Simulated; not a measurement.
# LaS (110): surface energy and levels

This session takes LaS and sets out to compute energy, relaxation and work function or band edges of the (110) face.

Method: DFT PBE, scalar-relativistic, plane waves, PAW.

1 further run of the same task is left out (set aside as unsound or not needed).

### Step 1. Starting point

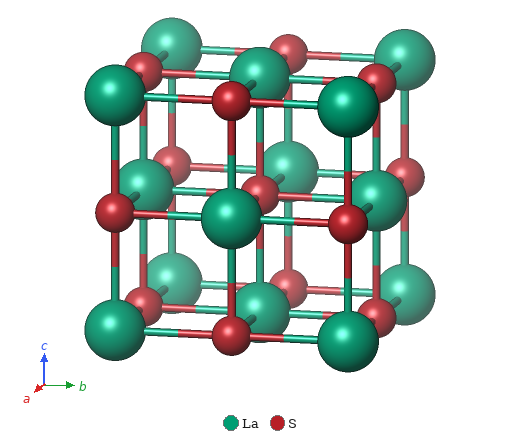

Start, viewed slightly off an axis; lanthanum teal, sulfur red. Atoms on the faces are drawn again on the opposite ones. The cell drawn here is the conventional one.

Structure file:

```
CELL_PARAMETERS angstrom
0.00000 2.94156 2.94156
2.94156 0.00000 2.94156
2.94156 2.94156 0.00000
ATOMIC_POSITIONS crystal
La 0.00000 0.00000 0.00000
S 0.50000 0.50000 0.50000
```

It is the result of an earlier relaxation at this level (volume 25.45 Å³/atom; gap on the mesh: none (metal)).

The bulk reference comes from a run made before at the same settings: -3578.2514 eV/atom.

### Step 2. The (110) slab

Planes are indexed in the bulk's conventional cell (Fm-3m (No. 225)), a = 5.883 Å, b = 5.883 Å, c = 5.883 Å, α = 90.00°, β = 90.00°, γ = 90.00°.

The slab is a (110) slab, 4.2 Å thick as cut, with 15 Å of vacuum; its outer planes are LaS (top) and LaS (bottom).

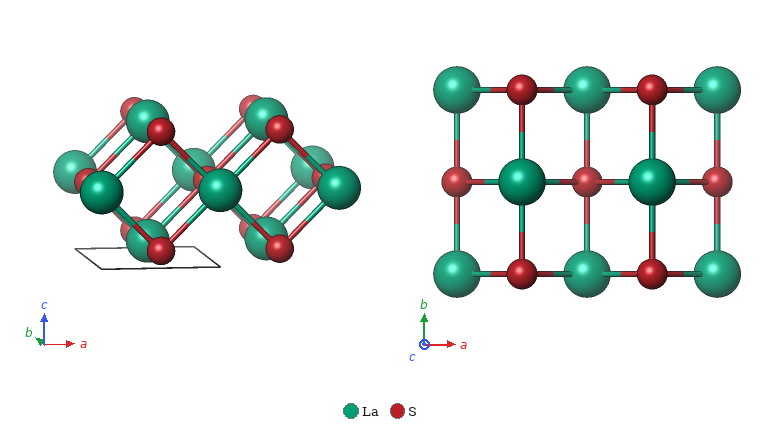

The slab as cut, seen from the side (left, normal up) and from above (right); lanthanum teal, sulfur red. 2×1 surface cells are drawn, with atoms on the cell's edges repeated; the outline under the slab is one cell, and the vacuum is left out.

### Step 3. Single point on the unrelaxed (110) slab

A dipole layer in the vacuum cancels the field that periodic copies would set up if the slab's two faces differ.

input.yaml

```yaml
crystal:
  lattice:
    - [4.1600002032, 0.0, 0.0]
    - [0.0, 5.8831287068, 0.0]
    - [0.0, 0.0, 19.1600002032]
  atoms:
    - { symbol: La, position: [0.5, 0.5, 0.3914404969] }
    - { symbol: S, position: [0.5, 0.0, 0.3914404969] }
    - { symbol: La, position: [0.0, 0.0, 0.5] }
    - { symbol: S, position: [0.0, 0.5, 0.5] }
    - { symbol: La, position: [0.5, 0.5, 0.6085595031] }
    - { symbol: S, position: [0.5, 0.0, 0.6085595031] }
basis:
  ecutwfc: 420
kpoints:
  mp_grid: { grid: [8, 6, 1] }
hamiltonian:
  xc: pbe
scf:
  occupations: { method: gaussian, width: 0.1 }
output:
  forces: true
  stress: true
  eigenvalues: true
  write_density: true
  write_potential: true
  elf: true
  volumetric_format: npy
efield:
  axis: 3
  dipole_correction: true
```

Started as:

```
$ dft run input.yaml --threads 1 --pin off --max-ram 2560MiB --backend cpu --events-out ev --progress --plain --runs-dir out
```

Log:

```text
Warning: RAYON_NUM_THREADS=1 ignored (pool sized by the plan → 1); use --threads N
Engine: dft, x86_64-unknown-linux-gnu
Pseudopotentials: kind: paw
Pseudopotential: La, paw, valence charge 11, recommended cutoff 420 eV (normal), La.paw
Pseudopotential: S, paw, valence charge 6, recommended cutoff 420 eV (normal), S.paw
Functional definition: PBE
  parameter kappa = 0.804
  parameter beta = 0.06672455060314922
  exchange = pbe_x(kappa = kappa, mu = beta*pi^2/3)
  correlation = pbe_c(beta = beta)
Crystal: 6 atoms, lattice volume = 468.918 Å³
Basis set: ecut = 420 eV, 9095 PW (Γ), exchange–correlation on 60×80×270 points (8 copies of the dense FFT grid, shifted against one another)
Bands: 32, of which v1, the nominal top of the filled ones, is band 26 counted from 1 (25 counted from 0)
Symmetry: 4 space group operations
k-points: 20 of 48
Non-local potential: La, projectors of the file, l = 0: 3, l = 1: 2, l = 2: 2, l = 3: 3
Non-local potential: S, projectors of the file, l = 0: 2, l = 1: 2, l = 2: 2
PAW form: soft (Blöchl's): semilocal exchange-correlation on the pseudo side does not see the compensation charge
PAW one-centre angular grid: La, 590 points (default); XC on 64 Gauss nodes
PAW one-centre angular grid: S, 110 points (default); XC on 64 Gauss nodes
Initial density: superposition of atomic densities (neutral atoms: chi_scale 0, normalization atom), corrected by the library's trained network
Initial wavefunctions: pseudopotential atomic-orbital guess
Functional: x = pbe(κ = 0.804, μ = 0.2195149727645171), c = pbe(β = 0.06672455060314922)
SCF iter   1: F=—  HF=-21466.309659 eV  |F-HF|=—  |Δ(HF+E_count)|=         —  Δρ=2.69e-3  dr2=1.88e-1  ethr=1.77e-3  p=0.000 e·Å  D=5.48e-14 V/Å  ΔV_dip=-0.00 eV  dr2_dipole=1.40e-7  V_vac-E_F(+/−)=2.70/2.70 eV  ⟨swp⟩=9.8  Hψ=3847  notcnv=0
efield: sawtooth ramp at fractional position 0.9500 (placed from the atoms, in the widest stretch of the axis that holds none; the zero of the levels goes with the place), width 0.1000; the density the first Hamiltonian is built on has a dipole p = 0.000 e·Å; the dipole correction subtracts the counter field D = 5.48e-14 V/Å, which shifts the + side's vacuum level by -0.00 eV against the − side's; the planar-averaged density in the ramp window peaks in size at 9.0e-5 e/Å³
preconditioner: auto → LDOS  [metal: Δε(μ)=0.039 eV  Ē_g=5.467 eV  σ=0.100 eV  W_gap=0.22  n_scr=54 (ndim 8)  ℏωp=8.6 eV  f_vac=0.561  D(μ)=6.96/eV (n_scr^D=28)  β→1.0]
SCF iter   2: F=—  HF=-21466.282750 eV  |F-HF|=—  |Δ(HF+E_count)|=   2.69e-2  Δρ=1.88e-3  dr2=2.32e-2  ethr=3.68e-4  p=-0.000 e·Å  D=-7.85e-6 V/Å  ΔV_dip=0.00 eV  dr2_dipole=1.87e-7  V_vac-E_F(+/−)=2.51/2.51 eV  ⟨swp⟩=4.7  Hψ=1510  notcnv=0  defer=13
SCF iter   3: F=—  HF=-21466.287122 eV  |F-HF|=—  |Δ(HF+E_count)|=   4.37e-3  Δρ=8.56e-4  dr2=2.08e-2  ethr=4.55e-5  p=-0.000 e·Å  D=-7.76e-7 V/Å  ΔV_dip=0.00 eV  dr2_dipole=1.69e-8  V_vac-E_F(+/−)=2.48/2.48 eV  ⟨swp⟩=3.2  Hψ=1253  notcnv=0  defer=11
SCF iter   4: F=—  HF=-21466.286970 eV  |F-HF|=—  |Δ(HF+E_count)|=   1.53e-4  Δρ=3.13e-4  dr2=1.25e-3  ethr=4.07e-5  p=0.000 e·Å  D=2.79e-7 V/Å  ΔV_dip=-0.00 eV  dr2_dipole=4.70e-9  V_vac-E_F(+/−)=2.42/2.42 eV  ⟨swp⟩=2.6  Hψ=1025  notcnv=0  defer=11
SCF iter   5: F=—  HF=-21466.288327 eV  |F-HF|=—  |Δ(HF+E_count)|=   1.36e-3  Δρ=1.12e-4  dr2=9.64e-5  ethr=2.45e-6  p=0.000 e·Å  D=1.72e-6 V/Å  ΔV_dip=-0.00 eV  dr2_dipole=4.85e-10  V_vac-E_F(+/−)=2.40/2.40 eV  ⟨swp⟩=2.5  Hψ=1168  notcnv=0  defer=11
SCF iter   6: F=—  HF=-21466.288943 eV  |F-HF|=—  |Δ(HF+E_count)|=   6.16e-4  Δρ=3.63e-5  dr2=1.43e-5  ethr=1.89e-7  p=0.000 e·Å  D=1.07e-6 V/Å  ΔV_dip=-0.00 eV  dr2_dipole=5.07e-11  V_vac-E_F(+/−)=2.39/2.39 eV  ⟨swp⟩=2.5  Hψ=912  notcnv=0  defer=11
SCF iter   7: F=—  HF=-21466.288979 eV  |F-HF|=—  |Δ(HF+E_count)|=   3.58e-5  Δρ=1.39e-5  dr2=2.33e-6  ethr=2.80e-8  p=0.000 e·Å  D=5.80e-7 V/Å  ΔV_dip=-0.00 eV  dr2_dipole=9.18e-13  V_vac-E_F(+/−)=2.39/2.39 eV  ⟨swp⟩=2.8  Hψ=1091  notcnv=0  defer=11
SCF iter   8: F=—  HF=-21466.288980 eV  |F-HF|=—  |Δ(HF+E_count)|=   1.36e-6  Δρ=4.70e-6  dr2=2.74e-7  ethr=4.56e-9  p=0.000 e·Å  D=1.99e-7 V/Å  ΔV_dip=-0.00 eV  dr2_dipole=4.78e-11  V_vac-E_F(+/−)=2.38/2.39 eV  ⟨swp⟩=2.5  Hψ=982  notcnv=0  defer=11
SCF iter   9: F=-21466.288980 eV  HF=-21466.288980 eV  |F-HF|=2.27e-8  |Δ(HF+E_count)|=   9.21e-8  Δρ=2.01e-6  dr2=3.31e-8  ethr=1.96e-10  p=0.000 e·Å  D=1.58e-7 V/Å  ΔV_dip=-0.00 eV  dr2_dipole=2.79e-12  V_vac-E_F(+/−)=2.38/2.38 eV  ⟨swp⟩=25.6  Hψ=6501  notcnv=0
WARN: efield: at this solve's end the planar-averaged density reaches 1.82e-5 e/Å³ inside the ramp window [0.8978, 0.1022] (bound 1e-5 e/Å³); the window's nearer edge stands 5.54 Å from this solve's nearest atom along the axis. Its work functions, free energy, forces, stress, dipole, levels and responses can be off, and this figure does not tell by how much. A short vacuum, a low `basis.ecutwfc` or `basis.ecutrho_ratio` and negative occupations (`scf.occupations.method`) can put density there. See the manual's quickstart, § The vacuum guard
SCF 1 converged in 9 iterations: F = -21466.288980 eV  dr2 = 3.31e-8
WARN: The output density's exchange-correlation potential varies sharply where the density is thin. Do not read a vacuum level from v_tot or v_xc, or from such a field of the output density. On a cell that repeats whose density bears no net charge and no dipole along the vacuum's axis use v_es (v_loc + v_h of the components); under efield.dipole_correction with no amplitude use v_es + v_field, which holds any external_charges[].barrier, or the levels of the report's work_function block, which leave it out; under a non-zero efield.amplitude the vacuum is tilted and has no level; on a cell that repeats and bears such a dipole with no correction it is tilted too, and efield.dipole_correction with no amplitude gives each side of its ramp a level where efield: is served; in a cell that repeats whose density bears a net charge (total_charge, or a fill off its count) it is curved and has none; of a slab under crystal.periodic whose density bears no net charge use v_es, which has a level on each side, short of where the two are joined; of another it falls or rises all the way out and has none; of a slab beside external_charges read slab_vacuum_level instead, which it has where they leave it neutral. The grid or the basis barely resolves most such structure, and the values can differ between equally converged runs; as a rule a tighter scf.convergence.dr2_threshold does not remove it. Where the density itself ripples (under the LDA too) a higher basis.ecutwfc lessens it. The files hold the spikes' plane waves up to the density's cutoff. Files: v_tot_of_output_density and the like, and their columns of v_z.tsv (output.write_potential); v_xc_of_output_density and the like, and their columns of v_comp_z.tsv (output.write_potential_components). Measured: with its Gaussian average of σ = 0.25 Å subtracted twice, the exchange-correlation potential is over 0.1 eV at 10442 of the grid points where the equally averaged density (valence and model cores) is under 1e-3 e/Å³, and 1.60 eV at the most among them, at an averaged density of 2.6e-6 e/Å³. The input density's (outcome.potential() and, of a run that writes arrays, v_tot and v_xc) is over 0.1 eV, so measured, at 9359 points of its own thin density, 2.39 eV at the most. See output.write_potential in the manual, Limitations
SCF converged after 9 iterations
Free energy (F): -21466.288980 eV
Harris-Foulkes:  -21466.288980 eV  (|F-HF|=2.27e-8)
Internal energy: -21466.247888 eV  (E = F + TS)
E sigma→0 (E₀):  -21466.268434 eV
Entropy (-TS):   -0.041092 eV (-6.849 meV/atom)
Fermi energy:    2.182562 eV
Dipole field:    D = 0.000002 V/Å  (p = 0.000004 e·Å, saw-weighted, corrected)
Work function:   Φ+ = 2.3841 eV   Φ− = 2.3844 eV
Levels:          The Fermi level and band energies are counted from a zero that moves with the ramp; work functions are not
Vacuum region:   at the solve's end the planar-averaged density reaches 1.82e-5 e/Å³ inside the ramp window [0.8978, 0.1022] (bound 1e-5 e/Å³)
--- Per-component energies (eV) ---
  E_band       = -546.325807
  E_kinetic    = 891.796241
  E_local      = -15533.247715  (includes V_loc(G=0)·N_el)
  E_nonlocal   = 374.066416
  E_hartree    = 7315.705607
  E_xc         = -707.326853
  E_vxc        = -702.259878  (∫ρ·V_xc dr)
  E_paw        = -18052.346337  (= ΣΔE_a)
  E_vpaw       = -208.089886  (= ΣTr[D̂ρ^β])
  E_aug_tail   = 0.000004  (compensation charges beyond the density's cutoff)
  E_efield     = 0.000000  (sawtooth field / dipole correction)
  E_vefield    = 0.000000  (∫n·V_field dr)
  E_ewald      = 4245.104750
  E_smearing   = -0.041092  (= −TS)
  E_closure    = -0.000000  (closes the sum)
  Σ components = -21466.288980   (vs F -21466.288980, Δ=0.00e0)
--- Forces (eV/Å), atoms counted from 1 ---
  atom   1  La     0.00000000    -0.00000000     0.99277813
  atom   2  S     -0.00000000     0.00000000    -0.11975972
  atom   3  La     0.00000000     0.00000000    -0.00000226
  atom   4  S     -0.00000000     0.00000000    -0.00000274
  atom   5  La    -0.00000000     0.00000000    -0.99277639
  atom   6  S     -0.00000000     0.00000000     0.11976182
  max |Σ_I F_I| component: 1.16e-6 eV/Å
--- Stress (GPa, compression-positive) ---
       -0.492818       0.000000       0.000000
        0.000000      -2.336745       0.000000
        0.000000       0.000000      -1.241747
  P = ⅓ Tr σ = -1.3571 GPa (-13.571 kbar)
--- Band table (eV; the first three rows and the last of 20) ---
  k-point 0: bands = ["-31.5357", "-31.5234", "-30.8112", "-15.6511", "-15.3298", "-15.3204", "-15.2373", "-15.1196", "-15.0748", "-14.7709", "-14.6428", "-14.4203", "-11.3625", "-10.7167", "-10.2145", "-2.5612", "-2.0267", "-1.7392", "-1.6327", "-1.0012", "-0.8670", "-0.6502", "-0.5927", "-0.1381", "1.1554", "1.9228", "2.3961", "2.4104", "2.7315", "2.7683", "2.8161", "3.0761"]
  k-point 1: bands = ["-31.5353", "-31.5233", "-30.8114", "-15.6868", "-15.3360", "-15.3355", "-15.2939", "-15.1169", "-15.0744", "-14.7156", "-14.6726", "-14.4229", "-11.2459", "-10.6098", "-10.1214", "-2.6186", "-2.1142", "-2.0570", "-1.6429", "-1.2213", "-1.1109", "-1.0408", "-0.6433", "-0.1882", "1.1787", "1.9820", "2.3961", "2.5682", "2.8523", "2.8529", "2.8694", "3.0743"]
  k-point 2: bands = ["-31.5344", "-31.5230", "-30.8117", "-15.7499", "-15.4337", "-15.3602", "-15.3068", "-15.1114", "-15.0738", "-14.7209", "-14.6371", "-14.4283", "-11.0091", "-10.3888", "-9.9255", "-2.7670", "-2.7359", "-2.1152", "-1.8506", "-1.7971", "-1.7256", "-1.1163", "-0.7448", "-0.2794", "1.2372", "2.1131", "2.4532", "2.8572", "2.8664", "2.9412", "3.0611", "3.0731"]
  k-point 19: bands = ["-31.5134", "-31.5035", "-30.7894", "-15.7253", "-15.5005", "-15.4461", "-15.4086", "-15.3231", "-15.2565", "-14.7499", "-14.7023", "-14.5654", "-10.8658", "-10.1955", "-9.7739", "-2.9488", "-2.8469", "-2.2970", "-1.9781", "-1.9537", "-1.8043", "-1.2877", "-1.1648", "-0.8599", "2.8371", "2.8715", "2.8732", "2.9235", "2.9806", "2.9875", "3.0086", "3.1203"]
```

Run time: 98 s. Hardware: 1 thread of AMD EPYC (Zen 3), shared host; peak memory 0.65 GiB.

From the log: work function 2.38 eV.

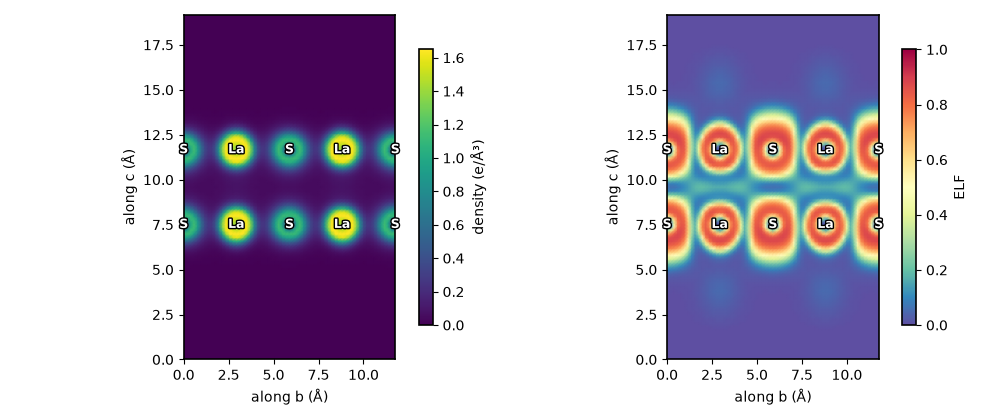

Density (left) and ELF (right) in a lattice plane of the grid's cell (edges 5.88 and 19.16 Å, at 0.500 of the third edge), which holds La and S. Only atoms in the plane are labelled. Both are smooth fields of the valence electrons: close to the nuclei they are not physical.

Outside the cores ELF peaks at 0.88 in the shell around S, 0.9 Å from S.

(Continued in part 2 of 2.)
